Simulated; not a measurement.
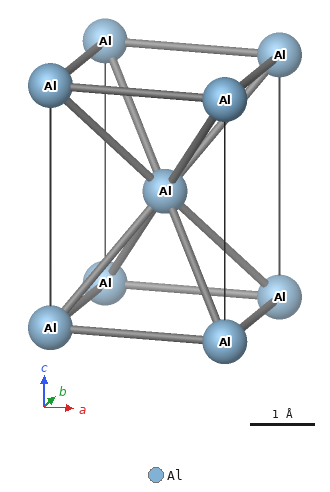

*The structure (ball-and-stick view of the cell of the calculation, seen slightly off an axis).*

Near neighbours in the crystal (not all of them lie inside the picture): Al has 12 Al at 2.84 to 2.88 Å.

# Al: single-point calculation

The run: single-point calculation of Al (I4/mmm, 2 atoms in the cell). Method and program: DFT, PBEsol, plane waves, PAW, spin-polarised.

The structure derives from a Materials Project entry.

## Input file
```yaml
crystal:
  lattice:
    - [2.0378117446, 2.0378117446, 0.0]
    - [-2.0378117446, 2.0378117446, 0.0]
    - [0.0, 0.0, 3.9507221378]
  atoms:
    - { symbol: Al, position: [0.0, 0.0, 0.0], spin: 0.2 }
    - { symbol: Al, position: [0.5, 0.5, 0.5], spin: 0.2 }
basis:
  ecutwfc: 420
kpoints:
  mp_grid: { grid: [18, 18, 14], shift: [0.5, 0.5, 0.5] }
hamiltonian:
  xc: pbesol
scf:
  occupations: { method: gaussian, width: 0.1 }
output:
  forces: true
  eigenvalues: true
  stress: true
magnetization:
  spin_polarized: true
accuracy: medium
```

Run as:
```bash
dft run input.yaml --threads 1 --pin off --max-ram 2560MiB --backend cpu --events-out ev --progress --plain --runs-dir out
```

## Log
```
Engine: dft, x86_64-unknown-linux-gnu
Pseudopotentials: kind: paw
Pseudopotential: Al, paw, valence charge 3, recommended cutoff 420 eV (normal), Al.paw
Functional definition: PBEsol
  exchange = pbesol_x
  correlation = pbesol_c
Crystal: 2 atoms, lattice volume = 32.812 Å³
Basis set: ecut = 420 eV, 641 PW (Γ), exchange–correlation on 40×40×54 points (8 copies of the dense FFT grid, shifted against one another)
Bands: 8, of which v1, the nominal top of the filled ones, is band 3 counted from 1 (2 counted from 0)
Symmetry: 32 space group operations
Space group: I4/mmm (ITA 139), of the structure as read, at distance tolerance 3.2e-5 Å
Magnetic group: BNS 139.531 (UNI 1191), of the structure as read, at distance tolerance 3.2e-5 Å
k-points: 315 of 4536
Non-local potential: Al, projectors of the file, l = 0: 2, l = 1: 2, l = 2: 1
PAW form: soft (Blöchl's): semilocal exchange-correlation on the pseudo side does not see the compensation charge
PAW frozen core: Al, regenerated for the run's functional, and the local potential with it (the file was generated under x = pbe(κ = 0.804, μ = 0.2195149727645171), c = pbe(β = 0.06672455060314922))
PAW one-centre angular grid: Al, 110 points (default); XC on 64 Gauss nodes
Initial density: superposition of atomic densities (chi_scale 0.1, normalization cell)
Starting moments: Σ|m| = 0.4 μB on 2 of 2 sites
Initial wavefunctions: pseudopotential atomic-orbital guess
Functional: x = pbesol(κ = 0.804, μ = 0.12345679012345678), c = pbesol(β = 0.046)
iter 1 solved again at ethr=3.08e-3 eV; its pass at ethr=3.10e-3 eV (dr2=1.85e-1 eV) is discarded
SCF iter   1: F=—  HF=-1049.163702 eV  |F-HF|=—  |Δ(HF+E_count)|=         —  Δρ=1.28e-2 (↑1.28e-2 ↓1.19e-2)  dr2=1.85e-1  dr2_m=6.01e-3  M=0.110 μB ∫|m|=0.110 μB  β_m=0.30  ethr=3.08e-3  ⟨swp⟩=1.0  Hψ=46650  notcnv=0
preconditioner: auto → none  [metal: Δε(μ)=0.002 eV  Ē_g=9.801 eV  σ=0.100 eV  W_gap=0.01  n_scr=2 (ndim 8)  ℏωp=15.9 eV  f_vac=0.000  D(μ)=0.90/eV (n_scr^D=6)  sad-step TF]
SCF iter   2: F=—  HF=-1049.143316 eV  |F-HF|=—  |Δ(HF+E_count)|=   2.04e-2  Δρ=1.01e-2 (↑1.01e-2 ↓9.52e-3)  dr2=1.17e-1  dr2_m=3.65e-3  M=0.086 μB ∫|m|=0.086 μB  β_m=0.30  ethr=3.08e-3  ⟨swp⟩=1.0  Hψ=5040  notcnv=0
SCF iter   3: F=—  HF=-1049.086213 eV  |F-HF|=—  |Δ(HF+E_count)|=   5.71e-2  Δρ=2.71e-3 (↑2.66e-3 ↓2.71e-3)  dr2=1.59e-4  dr2_m=2.09e-3  M=0.066 μB ∫|m|=0.066 μB  β_m=0.30  ethr=1.95e-3  ⟨swp⟩=1.9  Hψ=6939  notcnv=0
SCF iter   4: F=—  HF=-1049.087727 eV  |F-HF|=—  |Δ(HF+E_count)|=   1.51e-3  Δρ=2.11e-3 (↑2.07e-3 ↓2.11e-3)  dr2=5.77e-5  dr2_m=1.28e-3  M=0.052 μB ∫|m|=0.052 μB  β_m=0.30  ethr=2.65e-6  ⟨swp⟩=2.4  Hψ=6789  notcnv=0
SCF iter   5: F=—  HF=-1049.088575 eV  |F-HF|=—  |Δ(HF+E_count)|=   8.48e-4  Δρ=1.62e-3 (↑1.61e-3 ↓1.62e-3)  dr2=1.02e-6  dr2_m=7.88e-4  M=0.041 μB ∫|m|=0.041 μB  β_m=0.30  ethr=9.62e-7  ⟨swp⟩=2.0  Hψ=6960  notcnv=0
SCF iter   6: F=—  HF=-1049.089480 eV  |F-HF|=—  |Δ(HF+E_count)|=   9.05e-4  Δρ=1.27e-3 (↑1.27e-3 ↓1.27e-3)  dr2=4.35e-7  dr2_m=4.84e-4  M=0.032 μB ∫|m|=0.032 μB  β_m=0.30  ethr=1.70e-8  ⟨swp⟩=2.0  Hψ=6957  notcnv=0
SCF iter   7: F=—  HF=-1049.090036 eV  |F-HF|=—  |Δ(HF+E_count)|=   5.56e-4  Δρ=9.95e-4 (↑9.95e-4 ↓9.95e-4)  dr2=6.62e-10  dr2_m=2.98e-4  M=0.025 μB ∫|m|=0.025 μB  β_m=0.30  ethr=7.24e-9  ⟨swp⟩=2.0  Hψ=6960  notcnv=0
Mixer restart at iter 7: flushing history
spin-set hold released at iteration 7 (site moments contracting): the magnetisation degrees of freedom join the quasi-Newton model from the next iteration; the mixer history was flushed
SCF iter   8: F=—  HF=-1049.090378 eV  |F-HF|=—  |Δ(HF+E_count)|=   3.42e-4  Δρ=7.81e-4 (↑7.81e-4 ↓7.81e-4)  dr2=1.61e-10  dr2_m=1.83e-4  M=0.020 μB ∫|m|=0.020 μB  β_m=0.59  ethr=1.10e-11  ⟨swp⟩=3.0  Hψ=8957  notcnv=0
SCF iter   9: F=—  HF=-1049.090921 eV  |F-HF|=—  |Δ(HF+E_count)|=   5.43e-4  Δρ=6.92e-5 (↑6.91e-5 ↓6.92e-5)  dr2=1.01e-11  dr2_m=1.44e-6  M=0.002 μB ∫|m|=0.002 μB  β_m=0.82  ethr=2.69e-12  ⟨swp⟩=4.2  Hψ=10898  notcnv=0
SCF iter  10: F=—  HF=-1049.090930 eV  |F-HF|=—  |Δ(HF+E_count)|=   9.38e-6  Δρ=5.16e-6 (↑4.65e-6 ↓5.16e-6)  dr2=1.56e-10  dr2_m=7.21e-9  M=0.000 μB ∫|m|=0.000 μB  β_m=0.91  ethr=1.00e-12  ⟨swp⟩=5.1  Hψ=25027  notcnv=0
SCF iter  11: F=—  HF=-1049.090930 eV  |F-HF|=—  |Δ(HF+E_count)|=   3.29e-8  Δρ=7.79e-7 (↑7.79e-7 ↓6.40e-7)  dr2=1.28e-11  dr2_m=1.49e-10  M=0.000 μB ∫|m|=0.000 μB  β_m=0.96  ethr=1.00e-12  ⟨swp⟩=3.0  Hψ=11388  notcnv=0
SCF iter  12: F=-1049.090930 eV  HF=-1049.090930 eV  |F-HF|=4.09e-12  |Δ(HF+E_count)|=  6.90e-10  Δρ=8.16e-8 (↑5.74e-8 ↓8.16e-8)  dr2=5.06e-13  dr2_m=1.37e-12  M=-0.000 μB ∫|m|=0.000 μB  ethr=1.00e-12  ⟨swp⟩=2.4  Hψ=9987  notcnv=0
SCF 1 converged in 12 iterations: F = -1049.090930 eV  dr2 = 5.06e-13
  greatest PAW one-centre occupation: 0.449 electrons in one spin orbital (limit 2), on the Al atom at site 1 (counted from 0), in its partial waves of l = 0
```

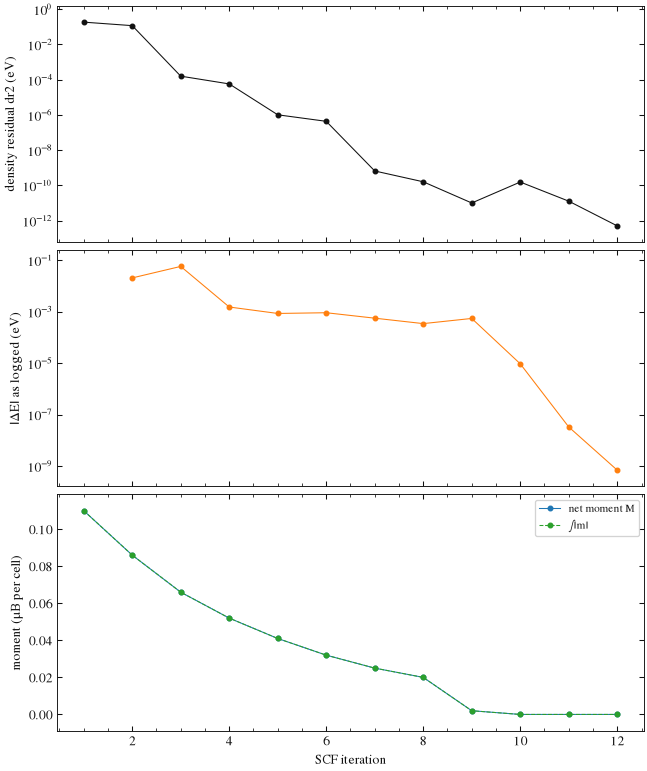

*Convergence of the self-consistent field: density residual dr2, size of the energy change and magnetic moment against the SCF iteration.*

The residual comes down, with one marked jump up, by a factor of about 15, at step 10. The net moment goes from 0.1 to 0.0 μB per cell, and ∫|m| falls to zero.

```
WARN: the starting moments were not kept: the SCF closed with an absolute magnetisation of 1.5e-6 μB, where they sum to 0.4 μB in size (2 sites). That is at most 0.1 of that sum. Measured as dr2_m measures the in/out step, that magnetisation stands 2.4e-13 eV from none, at or under the dr2_threshold of 1.0e-7 eV: it is no larger than a step whose dr2_m would equal this threshold. The system may hold no moment; this SCF shows only that its start led to no more than that. To try another start: raise the starting moments (crystal.atoms[].spin, magnetization.per_species, magnetization.initial_magnetization, or on a non-collinear deck that types none of these the spinor_matrix: blocks that start its atoms; where the total moment is fixed, keep their sum and leave initial_magnetization as it is; typed ones take the place of any that the run laid by itself, positive ones on a crystal's lanthanoids without a Hubbard term where scf.initial_density.shell_occupations: [] is typed) or, if the notice of its spin-set hold's release reads "site moments contracting" or "site moments show no strong build", lengthen the hold (scf.mixing.spin_hold: { on: { confirm: 4 } }). Each may lead to a state that holds a moment. A second SCF, from the converged charge density, with the starting moments and any scf.initial_density.shell_occupations laid on it anew, would have followed, and was not run: the deck does not ask for one (magnetization.retry_lost_moments is false, the default). To let it run, set magnetization.retry_lost_moments: true and run the deck again, where that key's refused combinations let it; where memory then withholds it, that run's warning says so.
SCF converged after 12 iterations
Magnetization: -0.0000 μB (3.0000 up, 3.0000 down)
Absolute magnetization: 0.0000 μB (∫|ρ↑−ρ↓|, with the PAW one-centre terms)
Spin contamination: 0.0000 ħ² per cell (⟨S²⟩ above its minimum at these occupations)
Per-site moments (μB) at R_I (Å): [(6.2473863101793354e-9, 1.1707101781746145), (6.247386263970907e-9, 1.1707101781746145)]
Free energy (F): -1049.090930 eV
Harris-Foulkes:  -1049.090930 eV  (|F-HF|=4.09e-12)
Internal energy: -1049.086365 eV  (E = F + TS)
E sigma→0 (E₀):  -1049.088648 eV
Entropy (-TS):   -0.004565 eV (-2.283 meV/atom)
Fermi energy:    7.956307 eV
--- Per-component energies (eV) ---
  E_band       = 21.055147
  E_kinetic    = 45.817391
  E_local      = 19.703390  (includes V_loc(G=0)·N_el)
  E_nonlocal   = 20.745520
  E_hartree    = 0.206603
  E_xc         = -78.862305
  E_vxc        = -58.388766  (∫ρ·V_xc dr)
  E_paw        = -909.426983  (= ΣΔE_a)
  E_vpaw       = -7.235590  (= ΣTr[D̂ρ^β])
  E_aug_tail   = -0.000005  (compensation charges beyond the density's cutoff)
  E_ewald      = -147.308254
  E_core_change = 0.038278  (= ΣΔE_core)
  E_smearing   = -0.004565  (= −TS)
  E_closure    = 0.000000  (closes the sum)
  Σ components = -1049.090930   (vs F -1049.090930, Δ=0.00e0)
--- Forces (eV/Å), atoms counted from 1 ---
  atom   1  Al     0.00000000    -0.00000000     0.00000000
  atom   2  Al     0.00000000    -0.00000000     0.00000000
  max |Σ_I F_I| component: 3.08e-31 eV/Å
--- Stress (GPa, compression-positive) ---
       -1.603893       0.000000      -0.000000
       -0.000000      -1.603893       0.000000
       -0.000000       0.000000       0.042099
  P = ⅓ Tr σ = -1.0552 GPa (-10.552 kbar)
--- Band table (eV; the first three rows and the last of 630) ---
  k-point 0 ↑: bands = ["-3.1782", "5.1168", "7.0439", "12.1754", "12.9858", "14.0151", "16.9037", "19.8435"]
  k-point 1 ↑: bands = ["-3.0816", "4.1061", "8.2195", "12.2649", "13.0688", "14.1027", "16.9923", "18.8835"]
  k-point 2 ↑: bands = ["-2.8885", "3.0392", "9.6158", "12.4439", "13.2351", "14.2781", "17.1682", "17.9120"]
  k-point 314 ↓: bands = ["6.2775", "6.7620", "6.8878", "7.3827", "8.0534", "8.2853", "9.1955", "9.4377"]
```

## Results in brief

```csv
quantity,value
outcome,converged
space group (tolerance 0.01 Å),I4/mmm (139)
electrons treated,6
free energy,−1049.0909 eV
Fermi energy,7.956 eV
gap on the k-point mesh,none (metallic)
net moment of the cell,0.00 μB
integrated absolute moment,0.00 μB
pressure,−1.06 GPa
largest force (length of the vector),under 0.001 eV/Å
hardware,"1 thread of AMD EPYC (Zen 4), 32 GiB of memory available, shared host"
wall time,6.2 s
peak memory,0.46 GiB
```

## Notes

Settings chosen away from the usual ones: magnetization set to {"spin_polarized": true}; kpoints.mp_grid.shift set to [0.5, 0.5, 0.5]; accuracy set to medium. The program warns: some starting moments were not kept.
